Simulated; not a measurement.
# Single-point calculation, with input and output: FeCo$_{3}$ (part 1 of 2)

- system: FeCo$_{3}$ (8 atoms in the cell)
- method: DFT r2SCAN, scalar-relativistic, plane waves, PAW, spin-polarised

The structure derives from a Materials Project entry. It belongs to a series of runs on one base structure; here: antiferromagnetic, doubled cell, propagation vector (1/2, 1/2, 1/2). Figures and captions count atoms from 1; the log counts them from 0 in places.

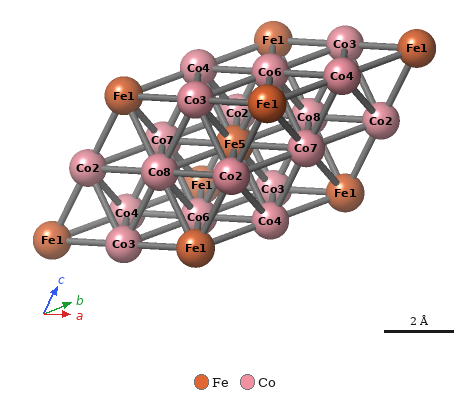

**Figure 1.** The structure as given in the input (ball-and-stick view of the reduced cell, seen at an oblique angle; atoms are numbered from 1 in the order of the input). An atom can appear more than once, as a periodic image.

## Summary

| quantity | value |
| --- | --- |
| outcome | converged |
| space group (tolerance 0.01 Å) | Pm-3m (221) |
| electrons treated | 134 |
| free energy | −39758.7265 eV |
| Fermi energy | 18.566 eV |
| gap on the k-point mesh | none (metallic) |
| net moment of the cell | 0.00 μB |
| integrated absolute moment | 15.93 μB |
| pressure | −0.13 GPa |
| largest force (length of the vector) | under 0.001 eV/Å |
| hardware | 1 thread of Intel Xeon (Granite Rapids), 192 GiB of memory available, shared host |
| wall time | 1.8 min |
| peak memory | 1.7 GiB |

## Notes

The electronic state found may not be the lowest one. The program warns: the state was not tested for a lower one.

## Input
```yaml
crystal:
  lattice:
    - [3.53570262, 0.0, 3.53570262]
    - [0.0, 3.53570262, 3.53570262]
    - [0.0, 0.0, 7.07140524]
  atoms:
    - { symbol: Fe, position: [0.0, 0.0, 0.0], spin: 4.0 }
    - { symbol: Co, position: [0.5, 0.5, 0.5], spin: 3.0 }
    - { symbol: Co, position: [0.5, 0.0, 0.0], spin: 3.0 }
    - { symbol: Co, position: [0.0, 0.5, 0.0], spin: 3.0 }
    - { symbol: Fe, position: [0.0, 0.0, 0.5], spin: -4.0 }
    - { symbol: Co, position: [0.5, 0.5, 0.0], spin: -3.0 }
    - { symbol: Co, position: [0.5, 0.0, 0.5], spin: -3.0 }
    - { symbol: Co, position: [0.0, 0.5, 0.5], spin: -3.0 }
basis:
  ecutwfc: 500
kpoints:
  mp_grid: { grid: [12, 12, 6] }
hamiltonian:
  xc: r2scan
scf:
  occupations: { method: gaussian, width: 0.1 }
  lower_state_search: "off"
output:
  forces: true
  stress: true
  eigenvalues: true
  populations: true
magnetization:
  spin_polarized: true
```

Run as:
```bash
dft run input.yaml --threads 1 --pin off --max-ram 2560MiB --backend cpu --events-out ev --progress --plain --runs-dir out
```

## What the program printed
```
Engine: dft, x86_64-unknown-linux-gnu
Pseudopotentials: kind: paw
Pseudopotential: Fe, paw, valence charge 16, recommended cutoff 500 eV (meta_gga), Fe.paw
Pseudopotential: Co, paw, valence charge 17, recommended cutoff 500 eV (meta_gga), Co.paw
Functional definition: r2SCAN
  parameter k0 = 0.174
  parameter k1 = 0.065
  parameter a1 = 4.9479
  exchange = r2scan_x(k0 = k0, k1 = k1, a1 = a1)
  correlation = r2scan_c
Crystal: 8 atoms, lattice volume = 88.401 Å³
Basis set: ecut = 500 eV, 2229 PW (Γ), exchange–correlation on 160×160×216 points (64 copies of the dense FFT grid, shifted against one another)
Bands: 96, of which v1, the nominal top of the filled ones, is band 67 counted from 1 (66 counted from 0)
Symmetry: 12 space group operations
Space group: R-3m (ITA 166), of the structure as read, at distance tolerance 4.5e-5 Å
Magnetic group: BNS 166.102 (UNI 1332), of the structure as read, at distance tolerance 4.5e-5 Å
k-points: 98 of 864
Non-local potential: Fe, projectors of the file, l = 0: 3, l = 1: 2, l = 2: 3, l = 3: 1
Non-local potential: Co, projectors of the file, l = 0: 3, l = 1: 2, l = 2: 3, l = 3: 1
PAW form: soft (Blöchl's): semilocal exchange-correlation on the pseudo side does not see the compensation charge
PAW frozen core: Fe, regenerated for the run's functional (the file was generated under x = pbe(κ = 0.804, μ = 0.2195149727645171), c = pbe(β = 0.06672455060314922))
PAW frozen core: Co, regenerated for the run's functional (the file was generated under x = pbe(κ = 0.804, μ = 0.2195149727645171), c = pbe(β = 0.06672455060314922))
PAW one-centre angular grid: Fe, 590 points (default); XC on 160 Gauss nodes
PAW one-centre angular grid: Co, 590 points (default); XC on 160 Gauss nodes
Initial density: superposition of atomic densities (chi_scale 0.1, normalization cell)
Starting moments: Σ|m| = 26 μB on 8 of 8 sites
Starting magnetic order: antiferromagnet; a translation exchanges its spin sublattices: spin-degenerate at every k-point
Initial wavefunctions: pseudopotential atomic-orbital guess
Functional: x = r2scan, c = r2scan; τ floored in thin density (d = 2e-4 eV/Å³)
SCF iter   1: F=-39754.300051 eV  HF=-39756.099706 eV  |F-HF|=1.80e0  |Δ(HF+E_count)|=         —  Δρ=9.52e-2 (↑9.52e-2 ↓9.52e-2)  dr2=5.02e0  dr2_τ=1.53e-1  dr2_m=6.07e0  M=0.000 μB ∫|m|=19.140 μB  β_m=0.30  ethr=3.10e-3  ⟨swp⟩=5.5  Hψ=32582  notcnv=0  defer=336
Mixer restart at iter 1: flushing history
preconditioner: auto → Kerker (q_TF=auto, 2.924 Å⁻¹)  [metal: Δε(μ)=0.002 eV  Ē_g=11.339 eV  σ=0.100 eV  W_gap=0.01  n_scr=26 (ndim 8)  ℏωp=33.0 eV  f_vac=0.000  D(μ)=6.66/eV (n_scr^D=64)]
spin=Collinear: Kerker preconditioning applied to the charge; magnetization (m = ρ↑ − ρ↓) channel mixes plain (no charge-response kernel on spin).
spin-set hold released at iteration 1 (the charge has settled, or the pull on large starting moments outlasts its swing): the magnetisation degrees of freedom join the quasi-Newton model from the next iteration; the mixer history was flushed
SCF iter   2: F=-39757.307739 eV  HF=-39756.967130 eV  |F-HF|=3.41e-1  |Δ(HF+E_count)|=   8.67e-1  Δρ=6.37e-2 (↑6.37e-2 ↓6.37e-2)  dr2=1.02e0  dr2_τ=1.06e-1  dr2_m=2.89e0  M=0.000 μB ∫|m|=18.753 μB  β_m=0.30  ethr=3.10e-3  ⟨swp⟩=2.9  Hψ=12632  notcnv=0  defer=1898  κ⁻¹=1.0e0(r=1)
SCF iter   3: F=-39757.287412 eV  HF=-39757.539336 eV  |F-HF|=2.52e-1  |Δ(HF+E_count)|=   5.72e-1  Δρ=5.92e-2 (↑5.92e-2 ↓5.92e-2)  dr2=1.28e0  dr2_τ=6.33e-2  dr2_m=2.55e0  M=0.000 μB ∫|m|=18.385 μB  β_m=0.30  ethr=7.62e-4  ⟨swp⟩=3.0  Hψ=12767  notcnv=0  defer=1898  κ⁻¹=6.9e-2(r=2)
SCF iter   4: F=-39758.485923 eV  HF=-39758.309835 eV  |F-HF|=1.76e-1  |Δ(HF+E_count)|=   7.70e-1  Δρ=2.52e-2 (↑2.52e-2 ↓2.52e-2)  dr2=3.55e-2  dr2_τ=2.57e-2  dr2_m=4.91e-1  M=0.000 μB ∫|m|=17.712 μB  β_m=0.30  ethr=7.62e-4  ⟨swp⟩=2.0  Hψ=12139  notcnv=0  defer=1898  κ⁻¹=1.4e-2(r=3)
SCF iter   5: F=-39758.587634 eV  HF=-39758.584744 eV  |F-HF|=2.89e-3  |Δ(HF+E_count)|=   2.75e-1  Δρ=8.98e-3 (↑8.98e-3 ↓8.98e-3)  dr2=5.69e-2  dr2_τ=1.92e-3  dr2_m=3.81e-2  M=0.000 μB ∫|m|=16.986 μB  β_m=0.30  ethr=2.65e-5  ⟨swp⟩=3.0  Hψ=19178  notcnv=0  defer=1898  κ⁻¹=1.5e-3(r=4)
SCF iter   6: F=-39758.616493 eV  HF=-39758.608163 eV  |F-HF|=8.33e-3  |Δ(HF+E_count)|=   2.34e-2  Δρ=5.42e-3 (↑5.42e-3 ↓5.42e-3)  dr2=2.23e-2  dr2_τ=6.84e-4  dr2_m=1.31e-2  M=0.000 μB ∫|m|=16.762 μB  β_m=0.30  ethr=2.65e-5  ⟨swp⟩=2.0  Hψ=15123  notcnv=0  defer=1916  κ⁻¹=2.4e-4(r=5)
SCF iter   7: F=-39758.648296 eV  HF=-39758.630659 eV  |F-HF|=1.76e-2  |Δ(HF+E_count)|=   2.25e-2  Δρ=3.37e-3 (↑3.37e-3 ↓3.37e-3)  dr2=3.52e-3  dr2_τ=2.24e-4  dr2_m=5.63e-3  M=0.000 μB ∫|m|=16.610 μB  β_m=0.30  ethr=1.67e-5  ⟨swp⟩=2.0  Hψ=15340  notcnv=0  defer=1916  κ⁻¹=2.5e-5(r=6)
SCF iter   8: F=-39758.675579 eV  HF=-39758.666575 eV  |F-HF|=9.00e-3  |Δ(HF+E_count)|=   3.59e-2  Δρ=3.03e-3 (↑3.03e-3 ↓3.03e-3)  dr2=3.89e-3  dr2_τ=1.17e-4  dr2_m=4.78e-3  M=0.000 μB ∫|m|=16.490 μB  β_m=0.30  ethr=2.63e-6  ⟨swp⟩=2.1  Hψ=15384  notcnv=0  defer=1916  κ⁻¹=1.1e-5(r=7)
SCF iter   9: F=-39758.696062 eV  HF=-39758.691780 eV  |F-HF|=4.28e-3  |Δ(HF+E_count)|=   2.52e-2  Δρ=2.24e-3 (↑2.24e-3 ↓2.24e-3)  dr2=2.21e-3  dr2_τ=7.36e-5  dr2_m=2.55e-3  M=0.000 μB ∫|m|=16.344 μB  β_m=0.30  ethr=2.63e-6  ⟨swp⟩=2.0  Hψ=15508  notcnv=0  defer=1916  κ⁻¹=3.6e-6(r=8)
SCF iter  10: F=-39758.710781 eV  HF=-39758.705872 eV  |F-HF|=4.91e-3  |Δ(HF+E_count)|=   1.41e-2  Δρ=1.76e-3 (↑1.76e-3 ↓1.76e-3)  dr2=1.25e-3  dr2_τ=7.14e-5  dr2_m=1.17e-3  M=0.000 μB ∫|m|=16.199 μB  β_m=0.30  ethr=1.65e-6  ⟨swp⟩=2.0  Hψ=15010  notcnv=0  defer=1913  κ⁻¹=5.6e-6(r=8)
SCF iter  11: F=-39758.719794 eV  HF=-39758.718015 eV  |F-HF|=1.78e-3  |Δ(HF+E_count)|=   1.21e-2  Δρ=1.46e-3 (↑1.46e-3 ↓1.46e-3)  dr2=1.34e-3  dr2_τ=3.76e-5  dr2_m=9.15e-4  M=0.000 μB ∫|m|=16.076 μB  β_m=0.30  ethr=9.33e-7  ⟨swp⟩=2.1  Hψ=16199  notcnv=0  defer=1905  κ⁻¹=6.3e-6(r=8)
SCF iter  12: F=-39758.718517 eV  HF=-39758.716664 eV  |F-HF|=1.85e-3  |Δ(HF+E_count)|=   1.35e-3  Δρ=1.21e-3 (↑1.21e-3 ↓1.21e-3)  dr2=5.17e-4  dr2_τ=2.87e-5  dr2_m=6.95e-4  M=0.000 μB ∫|m|=16.116 μB  β_m=0.30  ethr=9.33e-7  ⟨swp⟩=2.0  Hψ=12974  notcnv=0  defer=1904  κ⁻¹=4.3e-5(r=8)
SCF iter  13: F=-39758.725514 eV  HF=-39758.725318 eV  |F-HF|=1.96e-4  |Δ(HF+E_count)|=   8.65e-3  Δρ=8.90e-4 (↑8.90e-4 ↓8.90e-4)  dr2=5.13e-4  dr2_τ=9.92e-6  dr2_m=4.00e-4  M=0.000 μB ∫|m|=15.959 μB  β_m=0.30  ethr=3.86e-7  ⟨swp⟩=3.1  Hψ=16834  notcnv=0  defer=1904  κ⁻¹=1.5e-4(r=8)
SCF iter  14: F=-39758.726265 eV  HF=-39758.726083 eV  |F-HF|=1.83e-4  |Δ(HF+E_count)|=   7.65e-4  Δρ=4.48e-4 (↑4.48e-4 ↓4.48e-4)  dr2=1.10e-4  dr2_τ=2.71e-6  dr2_m=8.80e-5  M=0.000 μB ∫|m|=15.955 μB  β_m=0.30  ethr=3.83e-7  ⟨swp⟩=2.0  Hψ=13251  notcnv=0  defer=1903  κ⁻¹=3.6e-4(r=8)
SCF iter  15: F=-39758.726585 eV  HF=-39758.726549 eV  |F-HF|=3.63e-5  |Δ(HF+E_count)|=   4.66e-4  Δρ=2.59e-4 (↑2.59e-4 ↓2.59e-4)  dr2=6.28e-5  dr2_τ=1.18e-6  dr2_m=2.48e-5  M=0.000 μB ∫|m|=15.933 μB  β_m=0.30  ethr=8.24e-8  ⟨swp⟩=2.1  Hψ=14520  notcnv=0  defer=1903  κ⁻¹=3.0e-4(r=8)
SCF iter  16: F=-39758.726494 eV  HF=-39758.726485 eV  |F-HF|=8.57e-6  |Δ(HF+E_count)|=   6.34e-5  Δρ=1.45e-4 (↑1.45e-4 ↓1.45e-4)  dr2=2.19e-5  dr2_τ=4.97e-7  dr2_m=4.96e-6  M=0.000 μB ∫|m|=15.936 μB  β_m=0.30  ethr=4.69e-8  ⟨swp⟩=2.1  Hψ=12152  notcnv=0  defer=1906  κ⁻¹=1.8e-4(r=8)
SCF iter  17: F=-39758.726530 eV  HF=-39758.726525 eV  |F-HF|=4.96e-6  |Δ(HF+E_count)|=   3.98e-5  Δρ=7.71e-5 (↑7.71e-5 ↓7.71e-5)  dr2=6.36e-6  dr2_τ=1.26e-7  dr2_m=1.51e-6  M=0.000 μB ∫|m|=15.933 μB  β_m=0.30  ethr=1.63e-8  ⟨swp⟩=2.0  Hψ=13951  notcnv=0  defer=1906  κ⁻¹=1.5e-4(r=8)
SCF iter  18: F=-39758.726536 eV  HF=-39758.726536 eV  |F-HF|=4.20e-7  |Δ(HF+E_count)|=   1.09e-5  Δρ=5.84e-5 (↑5.84e-5 ↓5.84e-5)  dr2=3.76e-6  dr2_τ=3.47e-8  dr2_m=1.38e-6  M=0.000 μB ∫|m|=15.934 μB  β_m=0.30  ethr=4.75e-9  ⟨swp⟩=2.0  Hψ=14131  notcnv=0  defer=1906  κ⁻¹=1.9e-4(r=8)
SCF iter  19: F=-39758.726539 eV  HF=-39758.726539 eV  |F-HF|=3.99e-7  |Δ(HF+E_count)|=   2.71e-6  Δρ=3.07e-5 (↑3.07e-5 ↓3.07e-5)  dr2=1.22e-6  dr2_τ=1.54e-8  dr2_m=3.13e-7  M=0.000 μB ∫|m|=15.931 μB  β_m=0.30  ethr=2.81e-9  ⟨swp⟩=2.0  Hψ=12466  notcnv=0  defer=1906  κ⁻¹=4.1e-5(r=8)
SCF iter  20: F=-39758.726540 eV  HF=-39758.726539 eV  |F-HF|=1.05e-6  |Δ(HF+E_count)|=   3.42e-7  Δρ=2.85e-5 (↑2.85e-5 ↓2.85e-5)  dr2=4.22e-7  dr2_τ=1.71e-8  dr2_m=3.44e-7  M=0.000 μB ∫|m|=15.930 μB  β_m=0.30  ethr=9.08e-10  ⟨swp⟩=2.0  Hψ=10999  notcnv=0  defer=1906  κ⁻¹=5.1e-6(r=8)
SCF iter  21: F=-39758.726541 eV  HF=-39758.726541 eV  |F-HF|=2.74e-7  |Δ(HF+E_count)|=   2.16e-6  Δρ=1.75e-5 (↑1.75e-5 ↓1.75e-5)  dr2=1.86e-7  dr2_τ=4.97e-9  dr2_m=1.12e-7  M=0.000 μB ∫|m|=15.932 μB  β_m=0.30  ethr=3.15e-10  ⟨swp⟩=2.1  Hψ=14210  notcnv=0  defer=1906  κ⁻¹=1.1e-5(r=8)
SCF iter  22: F=-39758.726541 eV  HF=-39758.726541 eV  |F-HF|=2.35e-7  |Δ(HF+E_count)|=   3.70e-7  Δρ=1.46e-5 (↑1.46e-5 ↓1.46e-5)  dr2=6.99e-8  dr2_τ=4.41e-9  dr2_m=1.05e-7  M=0.000 μB ∫|m|=15.931 μB  β_m=0.30  ethr=7.46e-11  ⟨swp⟩=10.9  Hψ=50922  notcnv=0  κ⁻¹=6.0e-5(r=8)
SCF iter  23: F=-39758.726542 eV  HF=-39758.726541 eV  |F-HF|=6.66e-8  |Δ(HF+E_count)|=   4.05e-7  Δρ=1.00e-5 (↑1.00e-5 ↓1.00e-5)  dr2=3.41e-8  dr2_τ=2.28e-9  dr2_m=5.33e-8  M=0.000 μB ∫|m|=15.931 μB  ethr=5.22e-11  ⟨swp⟩=5.0  Hψ=35723  notcnv=0
SCF 1 converged in 23 iterations: F = -39758.726542 eV  dr2 = 3.41e-8
  greatest PAW one-centre occupation: 1.004 electrons in one spin orbital (limit 2), on the Fe atom at site 4 (counted from 0), in its partial waves of l = 1
```

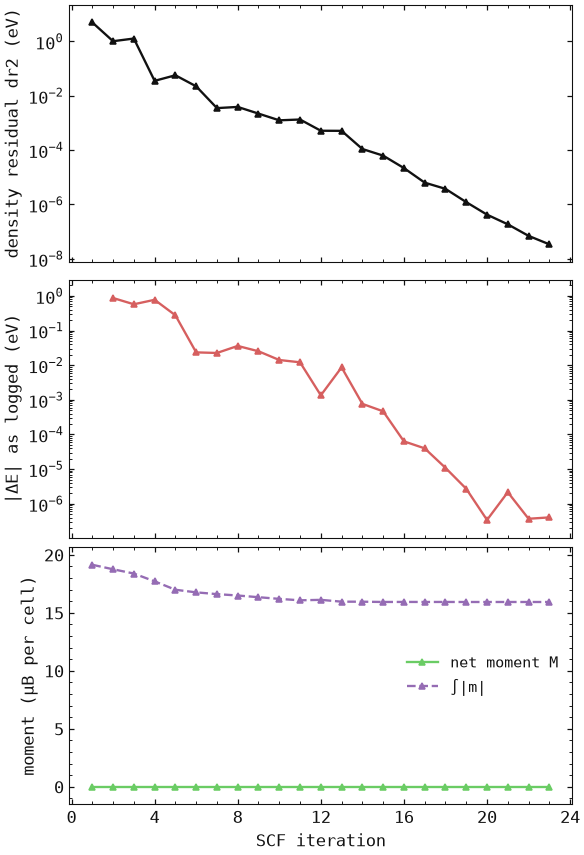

**Figure 2.** Convergence of the self-consistent field: density residual dr2, size of the energy change and magnetic moment against the SCF iteration. The residual falls almost steadily, with no more than small rises. The net moment stays at 0.0 μB per cell.
